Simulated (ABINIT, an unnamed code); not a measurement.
# How the form of the self-energy moves the gap of InS (Pnnm)

Wanted: the gap of InS (Pnnm) under several approximations, with cost.

Calculated with ABINIT 10.8.3; LDA and many-body steps on it, plane waves.

The database entry behind the starting cell differs from later determinations by our own check (old, unrefined inner coordinates), so it need not match the best structure at ambient conditions.

### 1. Starting point

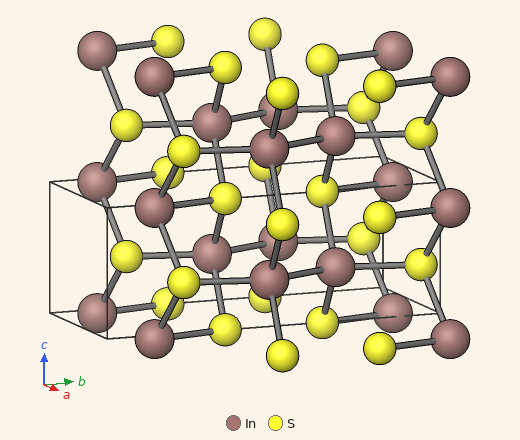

The cell as given, slightly off an axis (indium brown, sulfur yellow). 2×1×2 cells are drawn. Some periodic images of atoms are drawn too.

The cell and positions come from the Crystallography Open Database and are kept as given unless a step says otherwise.

### 2. Empty states on the mesh, 4×1×4 mesh, 317 bands

This step: ABINIT 10.8.3; DFT, LDA, plane waves, norm-conserving pseudopotentials.

The sums over transitions need many empty states on a uniform mesh; this step solves for them.

run.abi reads:

```
acell 3*1.0 Angstrom
rprim 
  4.443000000000 0.000000000000 0.000000000000
  0.000000000000 10.642000000000 0.000000000000
  0.000000000000 0.000000000000 3.940000000000
ntypat 2
znucl 49 16
natom 8
typat 1 1 1 1 2 2 2 2
xred 
  0.125000000000 0.121000000000 0.000000000000
  0.875000000000 0.879000000000 0.000000000000
  0.625000000000 0.379000000000 0.500000000000
  0.375000000000 0.621000000000 0.500000000000
  0.995000000000 0.355000000000 0.000000000000
  0.005000000000 0.645000000000 0.000000000000
  0.495000000000 0.145000000000 0.500000000000
  0.505000000000 0.855000000000 0.500000000000
pp_dirpath "pseudos"
pseudos "In.upf, S.upf"
ecut 33
ngkpt 4 1 4
nshiftk 1
shiftk 0 0 0
kptopt 1
chksymbreak 0
iscf -2
irdden 1
istwfk *1
nband 317
nbdbuf 28
tolwfr 1e-09
nstep 60
prtvol 0
indata_prefix "in"
outdata_prefix "out"
tmpdata_prefix "tmp"
```

Started as:

```sh
$ OMP_NUM_THREADS=1 mpirun -n 4 abinit run.abi > log
```

Numbers of over 12 decimals in the logs are rounded to 6 here.

What it wrote:

```text
.Version 10.8.3 of ABINIT. v10.8.2 released Aug 2026.

 Symmetries : space group Pn n m (# 58); Bravais oP (primitive ortho.)
[... echo of the input left out ...]
== DATASET  1 ==================================================================
-   mpi_nproc: 4, omp_nthreads: 1 (-1 if OMP is not activated)

--- !DatasetInfo
iteration_state: {dtset: 1, }
dimensions: {natom: 8, nkpt: 9, mband: 317, nsppol: 1, nspinor: 1, nspden: 1, mpw: 11428, }
cutoff_energies: {ecut:  33.0, pawecutdg:  -1.0, }
[...]
2.46737    2.48241    2.48501    2.48919    2.49427    2.49890    2.51407    2.51503
   2.51773    2.51810    2.52995    2.53838    2.55176    2.55968    2.56129    2.56229
   2.56987    2.57201    2.57466    2.57677    2.60465
 prteigrs : prtvol=0 or 1, do not print more k-points.

== END DATASET(S) ==============================================================
================================================================================

 -outvars: echo values of variables after computation  --------
            nband         317
             nkpt           9
          spgroup          58
 [... the other variables as echoed above ...]

 Calculation completed.
```

It took 22 min on 4 MPI ranks of Intel Xeon Platinum 8375C at 2.90GHz (Ice Lake), shared host; peak memory 0.89 GiB.

Numbers from this step:

* gap: 1.442 eV
* k of the valence top: 0.5, 0, 0
* k of the conduction bottom: 0, 0, 0
* least direct gap: 2.052 eV
* k points computed: 9
* lowest point of the top converged band, above the valence top: 59.3649 eV

On this mesh the gap is 1.442 eV.

The density comes from a self-consistent run that is not shown.

### 3. Screening, 4×1×4 mesh, 150 bands, screening to 114.3 eV

The RPA dielectric matrix is built and inverted for each q.

This step: RPA screening on LDA, plane waves, norm-conserving pseudopotentials.

Changes to run.abi since step 2:

```diff
@@ -26,10 +26,11 @@
 chksymbreak 0
-iscf -2
-irdden 1
 istwfk *1
-nband 317
-nbdbuf 28
-tolwfr 1e-09
-nstep 60
-prtvol 0
+occopt 1
+irdwfk 1
+optdriver 3
+nband 150
+ecuteps 4.2
+inclvkb 2
+awtr 1
+symchi 1
 indata_prefix "in"
```

What it wrote:

```text
.Version 10.8.3 of ABINIT. v10.8.2 released Aug 2026.

 Symmetries : space group Pn n m (# 58); Bravais oP (primitive ortho.)
[... echo of the input left out ...]
== DATASET  1 ==================================================================
-   mpi_nproc: 4, omp_nthreads: 1 (-1 if OMP is not activated)

--- !DatasetInfo
iteration_state: {dtset: 1, }
dimensions: {natom: 8, nkpt: 9, mband: 150, nsppol: 1, nspinor: 1, nspden: 1, mpw: 11428, }
cutoff_energies: {ecut:  33.0, pawecutdg:  -1.0, }
electrons: {nelect:   1.08000000E+02, charge:   0.00000000E+00, occopt:   1.00000000E+00, tsmear:   1.00000000E-02, }

 SCREENING: Calculation of the susceptibility and dielectric matrices

 Based on a program developped by R.W. Godby, V. Olevano, G. Onida, and L. Reining.
 Incorporated in ABINIT by V. Olevano, G.-M. Rignanese, and M. Torrent.
.Using double precision arithmetic ; gwpc =  8

[... cell and pseudopotentials left out ...]
--------------------------------------------------------------------------------

 ==== K-mesh for the wavefunctions ====
 Number of points in the irreducible wedge :     9
[... list of points left out ...]
 Together with  8 symmetry operations and time-reversal symmetry
 yields    16 points in the full Brillouin Zone.

 ==== Q-mesh for the screening function ====
 Number of points in the irreducible wedge :     9
[... list of points left out ...]
 Together with  8 symmetry operations and time-reversal symmetry
 yields    16 points in the full Brillouin Zone.

 setmesh: FFT mesh size selected  =    36x   80x   32
          total number of points  =        92160

 vcoul_init : cutoff-mode = AUXILIARY_FUNCTION
 q-points for optical limit:   1
     1)      0.000010    0.000020    0.000030

- screening: taking advantage of time-reversal symmetry
- Maximum band index for partially occupied states nbvw = 54
- Remaining bands to be divided among processors   nbcw = 96
- Number of bands treated by each node ~24

 Number of electrons calculated from density =  108.0000; Expected =  108.0000
 average of density, n =  0.085908
 r_s =    1.4059
 omega_plasma =   28.2730 [eV]

 calculating chi0 at frequencies [eV] :
  1    0.000000E+00    0.000000E+00
  2    0.000000E+00    2.827296E+01

--------------------------------------------------------------------------------
  q-point number  1        q = ( 0.000000, 0.000000, 0.000000) [r.l.u.]
--------------------------------------------------------------------------------
[... chi0 elements left out ...]
 For q-point:  0.000010 0.000020 0.000030
  dielectric constant =   8.4302
  dielectric constant without local fields =   9.5327

  Average fulfillment of the sum rule on Im[epsilon] for q-point    1 :     36.92  [%]
[... wings left out ...]
  q-point number  2        q = ( 0.250000, 0.000000, 0.000000) [r.l.u.]
--------------------------------------------------------------------------------
[... chi0 elements left out ...]
  Average fulfillment of the sum rule on Im[epsilon] for q-point    2 :     40.28  [%]

 [... 7 further q-points ...]
```

It took 11 min on 4 MPI ranks; peak memory 5.1 GiB.

This step gave:

- ε∞ with local fields, on this mesh, along the program's q direction: 8.430
- the same without local fields: 9.533
- plasma frequency: 28.27 eV
- plane waves in the screening matrix: 511

Local fields lower ε∞ by 12 %. On a Γ-centred mesh this coarse the value itself is usually too large, while a short band sum pulls it down.

### 4. G0W0, Godby-Needs plasmon pole

The self-energy is evaluated for the states that the input lists, and the levels follow from it, in one-shot runs by the linearised quasiparticle equation.

This step: G0W0 on LDA, plane waves, norm-conserving pseudopotentials.

Changes to run.abi since step 3:

```diff
@@ -29,8 +29,17 @@
 irdwfk 1
-optdriver 3
+optdriver 4
 nband 150
+gwcalctyp 0
+ecutsigx 33
+symsigma 1
+nkptgw 2
+kptgw 
+  0.5000000000 0.0000000000 0.0000000000
+  0.0000000000 0.0000000000 0.0000000000
+bdgw 
+  53 56
+  53 56
 ecuteps 4.2
-inclvkb 2
-awtr 1
-symchi 1
+irdscr 1
+ppmodel 1
 indata_prefix "in"
```

What it wrote:

```text
.Version 10.8.3 of ABINIT. v10.8.2 released Aug 2026.

 Symmetries : space group Pn n m (# 58); Bravais oP (primitive ortho.)
[... echo of the input left out ...]
== DATASET  1 ==================================================================
-   mpi_nproc: 4, omp_nthreads: 1 (-1 if OMP is not activated)

--- !DatasetInfo
iteration_state: {dtset: 1, }
dimensions: {natom: 8, nkpt: 9, mband: 150, nsppol: 1, nspinor: 1, nspden: 1, mpw: 11428, }
cutoff_energies: {ecut:  33.0, pawecutdg:  -1.0, }
electrons: {nelect:   1.08000000E+02, charge:   0.00000000E+00, occopt:   1.00000000E+00, tsmear:   1.00000000E-02, }

 SIGMA: Calculation of the GW corrections

 Based on a program developped by R.W. Godby, V. Olevano, G. Onida, and L. Reining.
 Incorporated in ABINIT by V. Olevano, G.-M. Rignanese, and M. Torrent.
.Using double precision arithmetic ; gwpc =  8

[... cell and pseudopotentials left out ...]
--------------------------------------------------------------------------------

 ==== K-mesh for the wavefunctions ====
 Number of points in the irreducible wedge :     9
[... list of points left out ...]
 Together with  8 symmetry operations and time-reversal symmetry
 yields    16 points in the full Brillouin Zone.

 ==== Q-mesh for screening function ====
 Number of points in the irreducible wedge :     9
[... list of points left out ...]
 Together with  8 symmetry operations and time-reversal symmetry
 yields    16 points in the full Brillouin Zone.

 vcoul_init : cutoff-mode = AUXILIARY_FUNCTION
 q-points for optical limit:   1
     1)      0.000010    0.000020    0.000030
 setmesh: FFT mesh size selected  =    54x  120x   48
          total number of points  =       311040

 Number of electrons calculated from density =  108.0000; Expected =  108.0000
 average of density, n =  0.085908
 r_s =    1.4059
 omega_plasma =   28.2730 [eV]

 === KS Band Gaps ===
  >>>> For spin  1
   Minimum direct gap =   2.0523 [eV], located at k-point      :   0.5000  0.0000  0.0000
   Fundamental gap    =   1.4424 [eV], Top of valence bands at :   0.5000  0.0000  0.0000
                                       Bottom of conduction at :   0.0000  0.0000  0.0000
 SIGMA fundamental parameters:
 PLASMON POLE MODEL  1
 number of plane-waves for SigmaX                11391
 number of plane-waves for SigmaC and W            511
 number of plane-waves for wavefunctions         11391
 number of bands                                   150
 number of independent spin polarizations            1
 number of spinorial components                      1
 number of k-points in IBZ                           9
 number of q-points in IBZ                           9
 number of symmetry operations                       8
 number of k-points in BZ                           16
 number of q-points in BZ                           16
 number of frequencies for dSigma/dE                 9
 frequency step for dSigma/dE [eV]                0.25
 number of omega for Sigma on real axis              0
 max omega for Sigma on real axis  [eV]           0.00
 zcut for avoiding poles [eV]                     0.10

 EPSILON^-1 parameters (SCR file):
 dimension of the eps^-1 matrix on file            511
 dimension of the eps^-1 matrix used               511
 number of plane-waves for wavefunctions         11391
 number of bands                                   150
 number of q-points in IBZ                           9
 number of frequencies                               2
 number of real frequencies                          1
 number of imag frequencies                          1

 matrix elements of self-energy operator (all in [eV])

 Perturbative Calculation

--- !SelfEnergy_ee
iteration_state: {dtset: 1, }
kpoint     : [   0.500,    0.000,    0.000, ]
spin       : 1
KS_gap     :    2.052
QP_gap     :    2.831
Delta_QP_KS:    0.779
data: !SigmaeeData |
     Band     E0 <VxcDFT>   SigX SigC(E0)      Z dSigC/dE  Sig(E)    E-E0       E
       53   4.932 -12.794 -14.024   1.394   0.790  -0.266 -12.665   0.129   5.061
       54   4.932 -12.794 -14.024   1.394   0.790  -0.266 -12.665   0.129   5.061
       55   6.984 -12.210  -8.359  -2.719   0.802  -0.247 -11.302   0.908   7.892
       56   6.984 -12.210  -8.359  -2.719   0.802  -0.247 -11.302   0.908   7.892

--- !SelfEnergy_ee
iteration_state: {dtset: 1, }
kpoint     : [   0.000,    0.000,    0.000, ]
spin       : 1
KS_gap     :    2.113
QP_gap     :    3.023
Delta_QP_KS:    0.909
data: !SigmaeeData |
     Band     E0 <VxcDFT>   SigX SigC(E0)      Z dSigC/dE  Sig(E)    E-E0       E
       53   4.039 -13.459 -16.252   2.645   0.770  -0.299 -13.573  -0.114   3.924
       54   4.261 -12.904 -14.811   1.978   0.778  -0.285 -12.849   0.055   4.316
       55   6.374 -13.131  -9.451  -2.466   0.794  -0.259 -12.167   0.964   7.338
       56   7.525 -13.439  -9.568  -2.720   0.783  -0.277 -12.537   0.901   8.426

== END DATASET(S) ==============================================================
================================================================================

 -outvars: echo values of variables after computation  --------
           etotal      0.0000000000E+00
            nband         150
             nkpt           9
          spgroup          58
 [... the other variables as echoed above ...]

 Calculation completed.
```

Wall time 56 s (4 MPI ranks); peak memory 3.9 GiB; 3.7 min of CPU time.

This step gave:

| Quantity | Value |
| --- | --- |
| G0W0 gap on the points computed | 2.277 eV |
| starting gap on the mesh | 1.442 eV |
| k of the valence top | 0.5, 0, 0 |
| k of the conduction bottom | 0, 0, 0 |
| Z at the valence top | 0.79 |
| Z at the conduction bottom | 0.794 |
| least direct G0W0 gap on the computed points | 2.831 eV |

The gap on the mesh goes from 1.44 eV to 2.28 eV, a correction of +0.83 eV.

### 5. G0W0, Hybertsen-Louie plasmon pole

Changes to run.abi since step 4:

```diff
@@ -43,3 +43,3 @@
 irdscr 1
-ppmodel 1
+ppmodel 2
 indata_prefix "in"
```

What it wrote:

```text
.Version 10.8.3 of ABINIT. v10.8.2 released Aug 2026.

 Symmetries : space group Pn n m (# 58); Bravais oP (primitive ortho.)
[... echo of the input left out ...]
== DATASET  1 ==================================================================
-   mpi_nproc: 4, omp_nthreads: 1 (-1 if OMP is not activated)

--- !DatasetInfo
iteration_state: {dtset: 1, }
dimensions: {natom: 8, nkpt: 9, mband: 150, nsppol: 1, nspinor: 1, nspden: 1, mpw: 11428, }
cutoff_energies: {ecut:  33.0, pawecutdg:  -1.0, }
electrons: {nelect:   1.08000000E+02, charge:   0.00000000E+00, occopt:   1.00000000E+00, tsmear:   1.00000000E-02, }

 SIGMA: Calculation of the GW corrections

 Based on a program developped by R.W. Godby, V. Olevano, G. Onida, and L. Reining.
 Incorporated in ABINIT by V. Olevano, G.-M. Rignanese, and M. Torrent.
.Using double precision arithmetic ; gwpc =  8

[... cell and pseudopotentials left out ...]
--------------------------------------------------------------------------------

 ==== K-mesh for the wavefunctions ====
 Number of points in the irreducible wedge :     9
[... list of points left out ...]
 Together with  8 symmetry operations and time-reversal symmetry
 yields    16 points in the full Brillouin Zone.

 ==== Q-mesh for screening function ====
 Number of points in the irreducible wedge :     9
[... list of points left out ...]
 Together with  8 symmetry operations and time-reversal symmetry
 yields    16 points in the full Brillouin Zone.

 vcoul_init : cutoff-mode = AUXILIARY_FUNCTION
 q-points for optical limit:   1
     1)      0.000010    0.000020    0.000030
 setmesh: FFT mesh size selected  =    54x  120x   48
          total number of points  =       311040

 Number of electrons calculated from density =  108.0000; Expected =  108.0000
[...]
number of omega for Sigma on real axis              0
 max omega for Sigma on real axis  [eV]           0.00
 zcut for avoiding poles [eV]                     0.10

 EPSILON^-1 parameters (SCR file):
 dimension of the eps^-1 matrix on file            511
 dimension of the eps^-1 matrix used               511
 number of plane-waves for wavefunctions         11391
 number of bands                                   150
 number of q-points in IBZ                           9
 number of frequencies                               2
 number of real frequencies                          1
 number of imag frequencies                          1

 matrix elements of self-energy operator (all in [eV])

 Perturbative Calculation

--- !SelfEnergy_ee
iteration_state: {dtset: 1, }
kpoint     : [   0.500,    0.000,    0.000, ]
spin       : 1
KS_gap     :    2.052
QP_gap     :    2.882
Delta_QP_KS:    0.829
data: !SigmaeeData |
     Band     E0 <VxcDFT>   SigX SigC(E0)      Z dSigC/dE  Sig(E)    E-E0       E
       53   4.932 -12.794 -14.024   1.202   0.862  -0.160 -12.819  -0.024   4.907
       54   4.932 -12.794 -14.024   1.202   0.862  -0.160 -12.819  -0.024   4.907
       55   6.984 -12.210  -8.359  -2.924   0.868  -0.152 -11.405   0.805   7.789
[...]
--- !SelfEnergy_ee
iteration_state: {dtset: 1, }
kpoint     : [   0.000,    0.000,    0.000, ]
spin       : 1
KS_gap     :    2.113
QP_gap     :    3.089
Delta_QP_KS:    0.976
data: !SigmaeeData |
     Band     E0 <VxcDFT>   SigX SigC(E0)      Z dSigC/dE  Sig(E)    E-E0       E
[...]
55   6.374 -13.131  -9.451  -2.776   0.862  -0.161 -12.352   0.779   7.153
       56   7.525 -13.439  -9.568  -2.946   0.858  -0.165 -12.645   0.794   8.318

== END DATASET(S) ==============================================================
================================================================================

 -outvars: echo values of variables after computation  --------
           etotal      0.0000000000E+00
            nband         150
             nkpt           9
          spgroup          58
 [... the other variables as echoed above ...]

 Calculation completed.
```

Run time: 61 s. Hardware: 4 MPI ranks; peak memory 3.8 GiB.

This step gave:

| Property | Result |
| --- | --- |
| G0W0 gap on the points computed | 2.246 eV |
| starting gap on the mesh | 1.442 eV |
| k of the valence top | 0.5, 0, 0 |
| k of the conduction bottom | 0, 0, 0 |
| Z at the valence top | 0.862 |
| Z at the conduction bottom | 0.862 |
| least direct G0W0 gap on the computed points | 2.882 eV |

Against G0W0 in ABINIT (4×1×4 mesh, 150 bands, screening to 114.3 eV, Godby-Needs plasmon pole), the gap moves by −0.031 eV.

[end of part 1 of 2]

[Paths, hosts, dates, memory and timing lines, banners, echoed tables and standing remarks are left out of the program output.]

[Logs are printed without paths, hosts, clocks, repeated set-up lines and the standing remarks that a program may print on its own settings, such as how far it seeks lower states.]

[Runs of the session that timed out or met a known fault of the program may be left out.]

[Hosts, paths, dates, database ids (printed as entryN), source tags and the programs' standing remarks are cut or masked in the printed files.]

[G0W0 gaps are taken among the corrected bands and points alone; a level outside them can change the order at an edge.]

[Where the unnamed code stands beside ABINIT at settings called matched, ABINIT's density can come from a denser mesh and the files from another edition; pairs whose starting gaps differed by over 0.03 eV were left out, so agreement reads better than it is.]
